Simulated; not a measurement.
## SrH2O2 (model structure): what the settings do to the optical spectrum

Aim: to see which settings the spectrum of SrH2O2 (model structure) depends on, and what each costs. The cell was made here by substitution or stacking, whether or not such a phase is known.

Method: DFT, PBE, plane-wave PAW, default files, scalar-relativistic, independent-particle optical response without local fields.

### 1. The starting structure

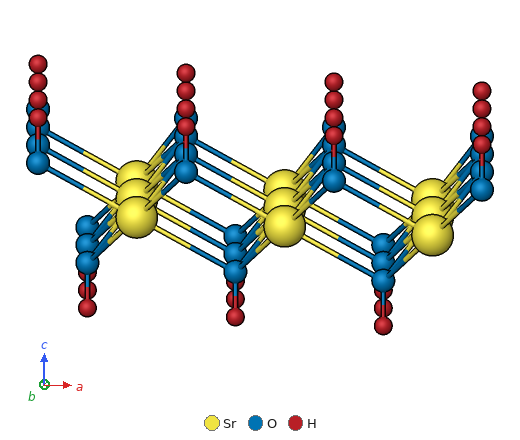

The starting structure, seen nearly edge on (strontium yellow, oxygen blue, hydrogen red). 3×3×1 cells are drawn. Some periodic images of atoms are drawn too.

The cell holds 5 atoms: 1 Sr, 2 O and 2 H. Its edges and angles: a = 3.755 Å, b = 3.755 Å, c = 32.606 Å, α = 90.0°, β = 90.0°, γ = 120.0°. All Ca replaced by Sr in a single layer of CaH2O2. Vacuum lies along c. The height across the vacuum is the one that the program set for its solve, not the one typed.

### 2. Relaxation

Spectra hang on bond lengths, so the cell is first brought to its minimum.

This step: DFT, PBE, plane-wave PAW, default files, scalar-relativistic, relaxation.

Contents of input.yaml:

```yaml
crystal:
  lattice:
    - [3.75487, 0.0, 0.0]
    - [-1.877435, 3.2518128, 0.0]
    - [0.0, 0.0, 20.208727]
  atoms:
    - { symbol: Sr, position: [0.66666667, 0.33333333, 0.5] }
    - { symbol: O, position: [0.0, 0.0, 0.55951876] }
    - { symbol: O, position: [0.33333333, 0.66666667, 0.44048124] }
    - { symbol: H, position: [0.0, 0.0, 0.60894398] }
    - { symbol: H, position: [0.33333333, 0.66666667, 0.39105602] }
  periodic: [true, true, false]
kpoints:
  mp_grid: { grid: [8, 8, 1] }
scf:
  occupations: { method: fermi_dirac, width: 0.05 }
hamiltonian:
  xc: pbe
  pseudopotentials: { kind: paw }
output:
  forces: true
  stress: true
relax:
  f_tol: 0.02
  max_steps: 50
  cell: {}
```

Run with:

```sh
$ dft run input.yaml --threads 4 --pin off --max-ram 8192MiB --backend cpu --events-out ev --progress --plain --runs-dir out
```

Numbers of over 12 decimals in the logs are rounded to 6 here.

Log:

```text
[...]
cell:  # Å, volume = 431.9571 Å³
    - [3.911137, 0.0, 0]
    - [-1.955569, 3.387144, 0]
    - [0, 0, 32.606477]
  atoms:
    - { symbol: Sr, position: [0.666667, 0.333333, 0.309888] }
    - { symbol: O, position: [-6.476300973533495e-17, -3.700743411970604e-17, 0.346162] }
    - { symbol: O, position: [0.333333, 0.666667, 0.273614] }
    - { symbol: H, position: [-6.476300973533495e-17, -3.700743411970604e-17, 0.375837] }
    - { symbol: H, position: [0.333333, 0.666667, 0.243939] }
[key lines of the parts left out:]
SCF converged after 6 iterations
Free energy (F): -4714.988977 eV
Fermi energy:    -3.098064 eV
P = ½ c Tr σ = 0.0172 N/m
```

Elapsed: 13 s, on 4 threads of Intel Xeon Platinum 8488C (Sapphire Rapids), shared host; peak memory 0.78 GiB.

With the open boundary the program solves in a cell lengthened to 32.6 Å along the normal; volumes below are of that cell.

The steps of the relaxation:

```tsv
step	energy less that of the first step (eV)	largest force component (eV/Å)	volume (Å³)
1	0.0000	1.6883	398.13
2	-0.0876	0.4364	418.00
3	-0.0983	0.3031	432.95
4	-0.1078	0.0118	427.19
5*	-0.1312	0.0151	427.19
6	-0.1307	0.0271	430.65
7	-0.1301	0.0084	431.96
8*	-0.1328	0.0079	431.96
```

Relaxation steps marked * repeat the geometry before them on a plane-wave basis chosen anew for their cell, so energy and pressure can jump there.

Forces are held to the 12 operations that the run works with; a distortion that breaks them can't arise in this run.

```tsv
cell as run	before	after	change
a (Å)	3.755	3.911	+4.2 %
b (Å)	3.755	3.911	+4.2 %
```

The atoms that moved most (Å, along periodic axes as changes of fractional coordinates times the final cell, across vacuum about the mean position):

```tsv
atom	dx	dy	dz	length
H5	0.000	0.000	0.051	0.051
H4	0.000	0.000	-0.051	0.051
O3	0.000	0.000	0.020	0.020
O2	0.000	0.000	-0.020	0.020
```

Final coordinates:

```xyz
5
Lattice="3.9111 0.0000 0.0000 -1.9556 3.3871 0.0000 0.0000 0.0000 32.6065" Properties=species:S:1:pos:R:3
Sr    1.9556    1.1290   10.1044
O     0.0000    0.0000   11.2871
O     0.0000    2.2581    8.9216
H     0.0000    0.0000   12.2547
H     0.0000    2.2581    7.9540
```

The relaxation ends with a largest force component of 0.0079 eV/Å.

### 3. Spectrum

With the density converged, the vertical transitions are summed over the zone.

This step: DFT, PBE, plane-wave PAW, default files, scalar-relativistic, independent-particle optical response without local fields.

Contents of input.yaml:

```yaml
crystal:
  lattice:
    - [3.9111373387, 0.0, 0.0]
    - [-1.9555686693, 3.387144293, 0.0]
    - [0.0, 0.0, 19.3]
  atoms:
    - { symbol: Sr, position: [0.6666666667, 0.3333333333, 0.5] }
    - { symbol: O, position: [0.0, 0.0, 0.5612829212] }
    - { symbol: O, position: [0.3333333333, 0.6666666667, 0.4387170788] }
    - { symbol: H, position: [0.0, 0.0, 0.6114180911] }
    - { symbol: H, position: [0.3333333333, 0.6666666667, 0.3885819089] }
kpoints:
  mp_grid: { grid: [8, 8, 1] }
scf:
  occupations: { method: fixed }
hamiltonian:
  xc: pbe
  pseudopotentials: { kind: paw }
output:
  optics:
    e_range: [0, 10]
    de: 0.05
    sigma: 0.1
    nscf_kmesh: { grid: [12, 12, 1] }
    bands: { spectra_wanted_up_to: 10 }
```

Log:

```text
[...]
Crystal: 5 atoms, lattice volume = 255.678 Å³
Basis set: ecut = 420 eV, 5033 PW (Γ)
Bands: 17, of which v1, the nominal top of the filled ones, is band 12 counted from 1 (11 counted from 0)
[...]
k-points: 10 of 64
[...]
SCF 1 converged in 10 iterations: F = -4714.989012 eV  dr2 = 2.51e-13
[...]
SCF converged after 10 iterations
Free energy (F): -4714.989012 eV
[...]
Fermi energy:    -3.046502 eV
[...]
(head of the table of spectra)
# eps_inf(xx yy zz) = 1.441645 1.441645 1.413028
# eps_inf_bands = all
# eps_inf_summed_bands(xx yy zz) = 1.376808 1.376808 1.344207
# eps_inf_completed(xx yy zz) = 1.441645 1.441645 1.413028
# k_sum = mesh_cells
# eps2_relative_error = 0.0013
# eps_inf_relative_error = 0.0070
# f_sum_n_eff(xx yy zz) = 10.947419 10.947419 12.192115 of n_electrons = 24.000000
# f_sum_n_eff_momentum_only(xx yy zz) = 12.390835 12.390835 13.614835
# n_bands = 37
# n_bands_set_by = photon_energy
# valid_up_to_ev = 13.300094
# evaluated_top_ev = 48.900000
# all_electron_strengths = true
# band_completion = completed
# lanczos_steps = 11
# wanted_up_to_ev = 10.000000
# change_inside_cells = 0.0013 (estimated)
```

Run time: 8.1 s. Hardware: 4 threads; peak memory 1.1 GiB; 29 s of CPU time.

Numbers from this step:

* static polarisability along x: 0.6783 Å
* onset (0.5 % absorbance, or the direct gap if higher): 3.717 eV
* strongest absorbance peak: 7.907 eV
* peak absorbance: 5.313 %
* least direct gap on the mesh: 3.717 eV
* bands summed: 37
* spectra valid up to: 13.30 eV
* program's estimate of the k-sum error in Im epsilon: 0.13 %
* electrons in the f-sum: 10.95

The absorbance of the free sheet, E ∥ x or y has structure finer than the step of the table below, so its rows give means over 0.5 eV, whole bins alone (the curve runs from 0 to 10 eV). Peaks (eV: height): 7.15: 4.47, 7.90: 5.31.

Table of absorbance of the free sheet, E ∥ x or y by photon energy; means over each step:

```tsv
photon energy (eV)	absorbance of the free sheet, E ∥ x or y (%)
3.0	0
3.5	0.105
4.0	0.903
4.5	0.713
5.0	0.847
5.5	1.14
6.0	0.975
6.5	1.53
7.0	3.62
7.5	3.75
8.0	4.23
8.5	3.35
9.0	2.40
9.5	3.37
```

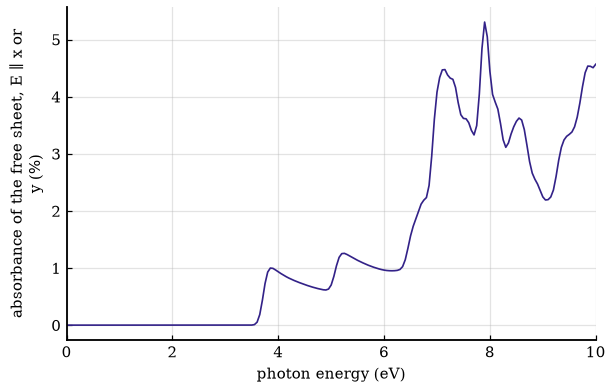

Absorbance of the free sheet, E ∥ x or y, plotted against photon energy.

### 4. Functional LDA

The cell stays as it is, so only the potential changes with the functional.

This step: DFT, LDA, plane-wave PAW, default files, scalar-relativistic, independent-particle optical response without local fields.

Edit input.yaml of step 3 so:

```diff
@@ -16,3 +16,3 @@
 hamiltonian:
-  xc: pbe
+  xc: lda
   pseudopotentials: { kind: paw }
```

Log:

```text
[...]
Crystal: 5 atoms, lattice volume = 255.678 Å³
Basis set: ecut = 420 eV, 5033 PW (Γ)
Bands: 17, of which v1, the nominal top of the filled ones, is band 12 counted from 1 (11 counted from 0)
[...]
k-points: 10 of 64
[...]
SCF 1 converged in 9 iterations: F = -4590.016923 eV  dr2 = 2.69e-12
[...]
SCF converged after 9 iterations
Free energy (F): -4590.016923 eV
[...]
Fermi energy:    -3.298386 eV
[...]
(head of the table of spectra)
# eps_inf(xx yy zz) = 1.466648 1.466648 1.422405
# eps_inf_bands = all
# eps_inf_summed_bands(xx yy zz) = 1.401719 1.401719 1.351796
# eps_inf_completed(xx yy zz) = 1.466648 1.466648 1.422405
# k_sum = mesh_cells
# eps2_relative_error = 0.0014
# eps_inf_relative_error = 0.0070
# f_sum_n_eff(xx yy zz) = 11.007301 11.007301 12.116921 of n_electrons = 24.000000
# f_sum_n_eff_momentum_only(xx yy zz) = 12.508106 12.508106 13.566045
# n_bands = 36
# n_bands_set_by = photon_energy
# valid_up_to_ev = 12.910157
# evaluated_top_ev = 48.600000
# all_electron_strengths = true
# band_completion = completed
# lanczos_steps = 11
# wanted_up_to_ev = 10.000000
# change_inside_cells = 0.0014 (estimated)
```

Elapsed: 7.7 s, on 4 threads; peak memory 0.94 GiB; 28 s of CPU time.

Read-outs, printed or worked out from the files:

| Item | Value |
| --- | --- |
| static polarisability along x | 0.7167 Å |
| onset (0.5 % absorbance, or the direct gap if higher) | 3.720 eV |
| strongest absorbance peak | 7.804 eV |
| peak absorbance | 4.891 % |
| least direct gap on the mesh | 3.720 eV |
| bands summed | 36 |
| spectra valid up to | 12.91 eV |
| program's estimate of the k-sum error in Im epsilon | 0.14 % |
| electrons in the f-sum | 11.01 |

The absorbance of the free sheet has structure finer than the step of the table below, so its rows give means over 1 eV, whole bins alone (the curve runs from 0 to 10 eV). Peaks (eV: height): base run 7.2: 4.47, 7.9: 5.31; functional LDA 7.8: 4.89.

The runs together. Absorbance of the free sheet against photon energy; means over each step:

```tsv
photon energy (eV)	base run (%)	functional LDA (%)
3	3.2e-5	3.2e-5
4	0.693	0.831
5	0.891	1.02
6	1.04	1.39
7	3.29	3.78
8	3.81	3.87
9	2.83	2.68
```

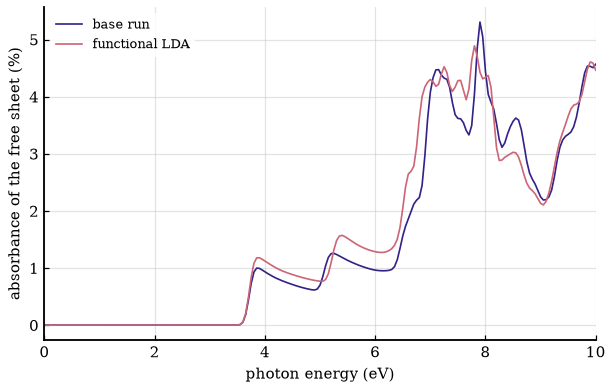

Absorbance of the free sheet against photon energy.

The static polarisability goes from 0.678 to 0.717 Å, the least direct gap stays at 3.72 eV, the onset stays at 3.72 eV and the strongest peak goes from 7.91 to 7.80 eV, at about the same cost.

### 5. Spin-orbit coupling

Does spin-orbit coupling matter here? It needs spinor wave functions, so it costs several times more.

This step: DFT, PBE, plane-wave PAW, default files, with spin-orbit coupling, independent-particle optical response without local fields.

Edit input.yaml of step 4 so:

```diff
@@ -16,4 +16,7 @@
 hamiltonian:
-  xc: lda
-  pseudopotentials: { kind: paw }
+  xc: pbe
+  pseudopotentials: { kind: paw_fr }
+magnetization:
+  noncollinear: true
+  spin_orbit: true
 output:
```

Log:

```text
[...]
Crystal: 5 atoms, lattice volume = 255.678 Å³
Basis set: ecut = 420 eV, 5033 PW (Γ)
Bands: 34, of which v1, the nominal top of the filled ones, is band 24 counted from 1 (23 counted from 0)
[...]
k-points: 10 of 64
[...]
SCF 1 converged in 11 iterations: F = -4715.603192 eV  dr2 = 5.62e-13
[...]
SCF converged after 11 iterations
Magnetization: |M| = 0.0000 μB,  M = (+0.0000, +0.0000, +0.0000) μB
[...]
Free energy (F): -4715.603192 eV
[...]
Fermi energy:    -3.027425 eV
[...]
(head of the table of spectra)
# eps_inf(xx yy zz) = 1.441286 1.441286 1.413216
# eps_inf_bands = all
# eps_inf_summed_bands(xx yy zz) = 1.373446 1.373446 1.340216
# eps_inf_completed(xx yy zz) = 1.441286 1.441286 1.413216
# k_sum = mesh_cells
# eps2_relative_error = 0.0013
# eps_inf_relative_error = 0.0068
# f_sum_n_eff(xx yy zz) = 10.737679 10.737679 11.968277 of n_electrons = 24.000000
# f_sum_n_eff_momentum_only(xx yy zz) = 12.197908 12.197908 13.397026
# n_bands = 72
# n_bands_set_by = photon_energy
# valid_up_to_ev = 12.911258
# evaluated_top_ev = 48.650000
# all_electron_strengths = true
# band_completion = completed
# lanczos_steps = 12
# wanted_up_to_ev = 10.000000
# change_inside_cells = 0.0016 (estimated)
```

Run time: 52 s. Hardware: 4 threads; peak memory 1.5 GiB.

Numbers from this step:

```
static polarisability along x                         : 0.6777 Å
onset (0.5 % absorbance, or the direct gap if higher) : 3.711 eV
strongest absorbance peak                             : 7.908 eV
peak absorbance                                       : 5.303 %
least direct gap on the mesh                          : 3.698 eV
bands summed                                          : 72
program's estimate of the k-sum error in Im epsilon   : 0.13 %
electrons in the f-sum                                : 10.74
```

The absorbance of the free sheet has structure finer than the step of the table below, so its rows give means over 1 eV, whole bins alone (the curve runs from 0 to 10 eV). Peaks (eV: height): base run 7.2: 4.47, 7.9: 5.31; spin-orbit coupling 7.2: 4.46, 7.9: 5.29.

The runs together. Absorbance of the free sheet against photon energy; means over each step:

```tsv
photon energy (eV)	base run (%)	spin-orbit coupling (%)
3	3.2e-5	4.5e-5
4	0.693	0.693
5	0.891	0.892
6	1.04	1.05
7	3.29	3.29
8	3.81	3.82
9	2.83	2.83
```

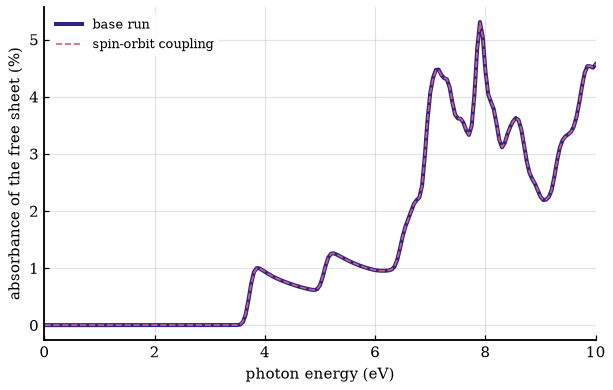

Absorbance of the free sheet against photon energy.

The static polarisability stays at 0.678 Å, the least direct gap goes from 3.72 to 3.70 eV, the onset hardly moves (3.717 to 3.711 eV) and the strongest peak stays at 7.91 eV, at 6.4 times the base run's time.

### 6. Cost and result

Times are for 4 threads of Intel Xeon Platinum 8488C (Sapphire Rapids), shared host. The series side by side:

```tsv
no.	run	static polarisability along x (Å)	strongest absorbance peak (eV)	least direct gap on the mesh (eV)	onset (0.5 % absorbance, or the direct gap if higher) (eV)	time	memory (GiB)
1	spectrum	0.6783	7.907	3.717	3.717	8.1 s	1.1
2	functional LDA	0.7167	7.804	3.720	3.720	7.7 s	0.94
3	spin-orbit coupling	0.6777	7.908	3.698	3.711	52 s	1.5
```

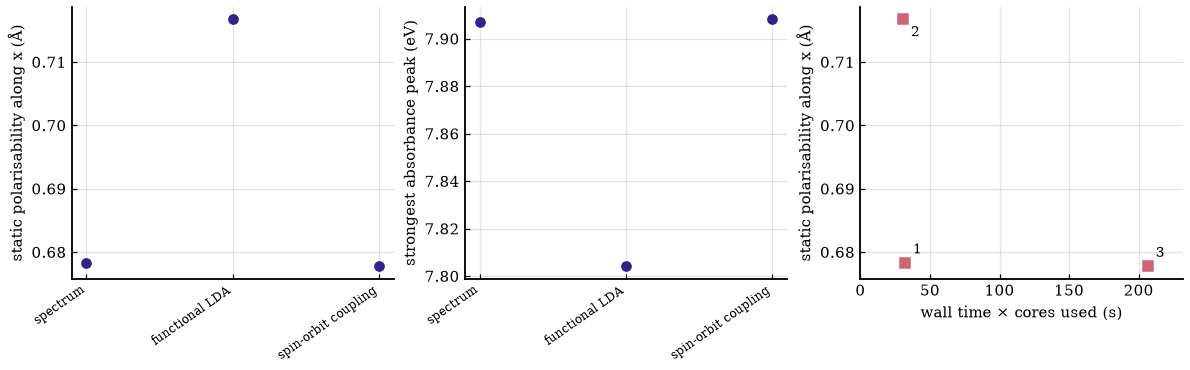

The series as plots; the last panel sets the first result against cost, with the runs numbered as in the table.

### 7. Results

| Quantity | Value |
| --- | --- |
| static polarisability along x | 0.678 Å |
| onset (0.5 % absorbance, or the direct gap if higher) | 3.72 eV |
| strongest absorbance peak | 7.91 eV |
| peak absorbance | 5.31 % |

What this shows: The static polarisability moves most in “functional LDA” (+6 %). It changes by under 1 % in “spin-orbit coupling”. In the base run the highest peak of the absorbance is 5.3 % of normally incident light, at 7.91 eV (E ∥ x, up to 10 eV). Across the runs of step 6 the static polarisability along x runs from 0.678 Å (spin-orbit coupling) to 0.717 Å (functional LDA), while the wall time spans a factor of 6.7. Excitons and phonon-assisted transitions are missing, and so are local fields; PBE gaps are as a rule too small, which pulls the onset down and the polarisability up. In the base run ε includes the program's bounded estimate of what the bands above those summed add. In the base run the cell is 19.3 Å high, and the in-plane polarisability is (ε − 1) times that height over 4π; a run in another cell uses its own height.

[Logs are printed without paths, hosts, clocks, repeated set-up lines and the standing remarks that a program may print on its own settings, such as how far it seeks lower states.]

[Hosts, paths, dates, database ids (printed as entryN), source tags and the programs' standing remarks are cut or masked in the printed files.]
